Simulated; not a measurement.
# GeHCl+ (doublet): from Hartree-Fock to the top rungs, cc-pVDZ, part 2 of 2

Gaussian basis; cc-pVDZ, core rule «outside noble gas», up to 19 orbitals frozen.

## 12. CASSCF and MRCISD+Q(relaxed), 11 electrons in 9 orbitals

File in.yaml:

```yaml
crystal:
  periodic: [false, false, false]
  atoms:
    - {symbol: Ge, position_ang: [0.000000, -0.039179, 0.691027]}
    - {symbol: Cl, position_ang: [0.000000, 0.042088, -1.455820]}
    - {symbol: H, position_ang: [0.000000, 1.343123, 1.405821]}
basis:
  gaussian: {orbitals: cc-pVDZ}
total_charge: 1
magnetization: {spin_polarized: false, initial_magnetization: 1}
correlation: {method: fic_mrcisd_q_relaxed, electrons: outside_noble_gas, active_space: {window: {electrons: 11, orbitals: 9}, shells: [{species: Cl, l: s, shell: 3}, {species: Cl, l: p, shell: 3}, {species: Ge, l: s, shell: 4}, {species: Ge, l: p, shell: 4}, {species: H, l: s, shell: 1}]}}
```

Started as:

```sh
> dft run in.yaml --threads 1 --pin off --events-out ev --progress --plain --max-ram 3968MiB --backend cpu
```

The log of the run, cut to the lines that bear on the results:

```text
Functional definition: HF
  name "HF"
  cite "Fock, Z. Phys. 61, 126 (1930) doi:10.1007/BF01340294"
  parent pbe
[...]
978 factors; integrals over basis functions are off by at most 2.2e-7 eV
[...]
mean field -68984.04316451 eV, -2535.1168272319 hartree, gradient 2.6e-6 eV, S^2 0.750000; 2 other end points of the search recorded, 0 dependent functions left out
reference -68984.04316451 eV, -2535.1168272319 hartree; 25, 24 occupied and 25, 26 virtual orbitals, 978 factors
state -68985.62887243 eV, -2535.1751009233 hartree
contracted CI cycle   1: correlation -0.00000000 eV, -0.0000000000 hartree, residual 1.72e1 eV
contracted CI cycle   2: correlation -4.15835492 eV, -0.1528167248 hartree, residual 3.52e0 eV
contracted CI cycle   3: correlation -4.34037412 eV, -0.1595058070 hartree, residual 1.09e0 eV
contracted CI cycle   4: correlation -4.36037901 eV, -0.1602409730 hartree, residual 4.85e-1 eV
contracted CI cycle   5: correlation -4.36452651 eV, -0.1603933908 hartree, residual 2.21e-1 eV
contracted CI cycle   6: correlation -4.36540621 eV, -0.1604257193 hartree, residual 1.23e-1 eV
contracted CI cycle   7: correlation -4.36564953 eV, -0.1604346610 hartree, residual 6.67e-2 eV
contracted CI cycle   8: correlation -4.36572734 eV, -0.1604375207 hartree, residual 3.22e-2 eV
contracted CI cycle   9: correlation -4.36574286 eV, -0.1604380908 hartree, residual 1.50e-2 eV
contracted CI cycle  10: correlation -4.36574642 eV, -0.1604382218 hartree, residual 6.89e-3 eV
contracted CI cycle  11: correlation -4.36574715 eV, -0.1604382485 hartree, residual 3.24e-3 eV
contracted CI cycle  12: correlation -4.36574732 eV, -0.1604382548 hartree, residual 1.29e-3 eV
state -68985.62887243 eV, -2535.1751009233 hartree; corrected -68990.31073212 eV, -2535.3471560933 hartree
Total energy: -68990.31073212 eV, -2535.3471560933 hartree
Checks for a lower state left out: starts, orbital_swaps
```

Run time: 8.5 s. Hardware: 1 thread of AMD EPYC 7R13, shared host; peak memory 0.38 GiB.

From the report: 5,292 determinants; active occupations 2.00, 1.99, 1.98, 1.98, 1.96, 1.01, 0.04, 0.03, 0.02.

## 13. CASSCF and NEVPT2, 11 electrons in 9 orbitals

File in.yaml:

```yaml
crystal:
  periodic: [false, false, false]
  atoms:
    - {symbol: Ge, position_ang: [0.000000, -0.039179, 0.691027]}
    - {symbol: Cl, position_ang: [0.000000, 0.042088, -1.455820]}
    - {symbol: H, position_ang: [0.000000, 1.343123, 1.405821]}
basis:
  gaussian: {orbitals: cc-pVDZ}
total_charge: 1
magnetization: {spin_polarized: false, initial_magnetization: 1}
correlation: {method: sc_nevpt2, electrons: outside_noble_gas, active_space: {window: {electrons: 11, orbitals: 9}, shells: [{species: Cl, l: s, shell: 3}, {species: Cl, l: p, shell: 3}, {species: Ge, l: s, shell: 4}, {species: Ge, l: p, shell: 4}, {species: H, l: s, shell: 1}]}}
```

Launched as before.

The log of the run:

```text
Functional definition: HF
  name "HF"
  cite "Fock, Z. Phys. 61, 126 (1930) doi:10.1007/BF01340294"
  parent pbe
  exchange = exact_x
  correlation = 0
978 factors; integrals over basis functions are off by at most 2.2e-7 eV
mean field evaluation 1: about -68981.0229 eV, gradient 2.6e1 eV
mean field evaluation 2: about -68981.0417 eV, gradient 2.6e1 eV
mean field evaluation 4: about -68983.8887 eV, gradient 2.7e0 eV
mean field evaluation 8: about -68984.0431 eV, gradient 9.4e-2 eV
mean field evaluation 16: about -68981.6841 eV, gradient 4.6e0 eV
mean field evaluation 32: about -68983.4067 eV, gradient 5.2e0 eV
mean field -68984.04316451 eV, -2535.1168272319 hartree, gradient 2.6e-6 eV, S^2 0.750000; 2 other end points of the search recorded, 0 dependent functions left out
reference -68984.04316451 eV, -2535.1168272319 hartree; 25, 24 occupied and 25, 26 virtual orbitals, 978 factors
state -68985.62887243 eV, -2535.1751009233 hartree
state -68985.62887243 eV, -2535.1751009233 hartree; corrected -68989.26017953 eV, -2535.3085489978 hartree
Total energy: -68989.26017953 eV, -2535.3085489978 hartree
Checks for a lower state left out: starts, orbital_swaps
```

Wall time 5.5 s (1 thread of AMD EPYC 7R13, shared host).

From the report: 5,292 determinants; active occupations 2.00, 1.99, 1.98, 1.98, 1.96, 1.01, 0.04, 0.03, 0.02.

## 14. Natural occupations

Natural occupations of the CASSCF valence state about the gap (report; correlated orbitals 2 to 9): 1.991, 1.978, 1.977, 1.963, 1.007, 0.035, 0.026, 0.024. The count of effectively unpaired electrons, Σ n²(2 − n)², is 1.02; a single determinant of this spin has 1.

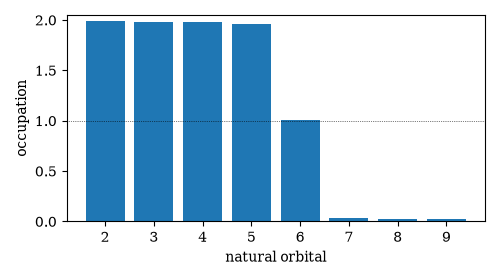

Natural occupations of the CASSCF valence state.

## 15. Misses and costs

The yardstick is UCCSDTQ, where the cluster series has nearly closed. Rows without a time come out of other runs: HF, MP2 and CCSD of CCSD(T), CCSDT of CCSDT(Q), CASSCF and MRCISD of the multireference runs.

Differences are taken before rounding.

| method | energy from the lowest RHF (kcal/mol) | from UCCSDTQ (kcal/mol) | time |
| --- | --- | --- | --- |
| RHF | 0.00 | +144.63 |  |
| UHF | -2.57 | +142.06 |  |
| RMP2 | -122.66 | +21.97 |  |
| UMP2 | -123.11 | +21.52 |  |
| CISD | -128.93 | +15.70 | 2.2 s |
| RCCSD | -139.12 | +5.51 |  |
| UCCSD | -139.28 | +5.35 |  |
| RCCSD(T) | -143.49 | +1.13 | 4.3 s |
| UCCSD(T) | -143.58 | +1.05 | 3.5 s |
| BCCD(T) | -143.50 | +1.13 | 5 s |
| RCCSDT | -144.20 | +0.43 |  |
| UCCSDT | -144.29 | +0.34 |  |
| RCCSDT(Q) | -144.50 | +0.13 | 18 s |
| UCCSDT(Q) | -144.70 | -0.07 | 15 s |
| RCCSDTQ | -144.54 | +0.09 | 1.8 min (GPU) |
| UCCSDTQ | -144.63 | 0 | 2.1 min (GPU) |
| CASSCF valence | -36.57 | +108.06 |  |
| NEVPT2 valence | -120.31 | +24.32 | 5.5 s |
| MRCISD valence | -136.61 | +8.01 |  |
| MRCISD+Q valence | -143.71 | +0.92 | 7 s |
| MRCISD+Q(relaxed) valence | -144.54 | +0.09 | 8.5 s |

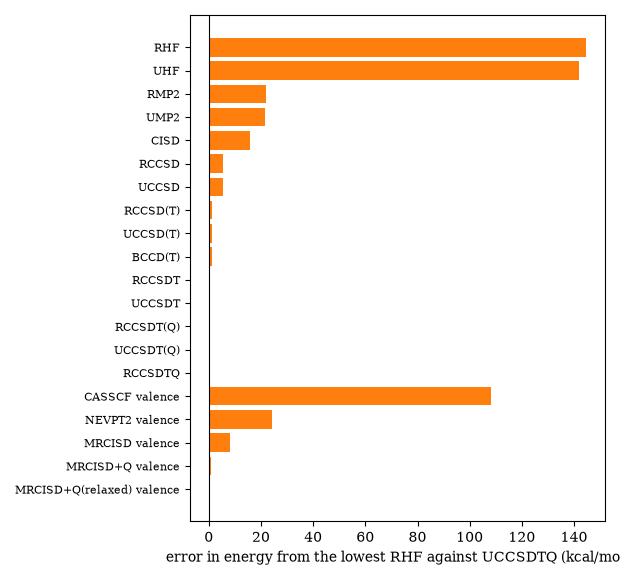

Deviations from UCCSDTQ, method by method.

Some runs used a GPU and others CPU threads alone; cost is compared among the CPU runs only.

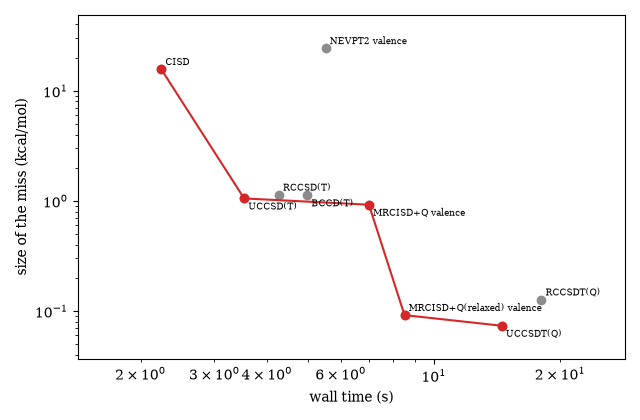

Accuracy for the time spent; red marks the levels that beat every quicker one drawn. Times are from a shared host.

## 16. Outcome

The summary covers parts 1 to 2.

| quantity | value |
| --- | --- |
| UCCSDTQ below the RHF energy | -6.2717 eV |
| RMP2 from UCCSDTQ | +21.97 kcal/mol |
| UMP2 from UCCSDTQ | +21.52 kcal/mol |
| RCCSD from UCCSDTQ | +5.51 kcal/mol |
| RCCSD(T) from UCCSDTQ | +1.13 kcal/mol |
| UCCSD(T) from UCCSDTQ | +1.05 kcal/mol |
| RCCSDT(Q) from UCCSDTQ | +0.13 kcal/mol |
| UCCSDT(Q) from UCCSDTQ | -0.07 kcal/mol |
| NEVPT2 valence from UCCSDTQ | +24.32 kcal/mol |
| MRCISD+Q valence from UCCSDTQ | +0.92 kcal/mol |
| MRCISD+Q(relaxed) valence from UCCSDTQ | +0.09 kcal/mol |
| levels within 1 kcal/mol (43 meV) | RCCSDT, UCCSDT, RCCSDT(Q), UCCSDT(Q), RCCSDTQ, MRCISD+Q valence, MRCISD+Q(relaxed) valence |
| T1 diagnostic | 0.033 |
| effectively unpaired electrons | 1.02 |

RCCSD(T) lands +1.13 kcal/mol from the yardstick (0.8 % of the correlation energy). One determinant dominates. Of the multireference levels listed MRCISD+Q(relaxed) valence comes nearest in total energy (+0.09 kcal/mol), which doesn't show that its space is the better one. These misses are within one basis, not against nature; the frozen cores of restricted and unrestricted runs differ, which can shift their rows.

UCCSDT(Q) reaches 0.07 kcal/mol from the reference in 15 s; the quickest level in the cost chart, CISD, takes 2.2 s and misses by 15.70 kcal/mol.
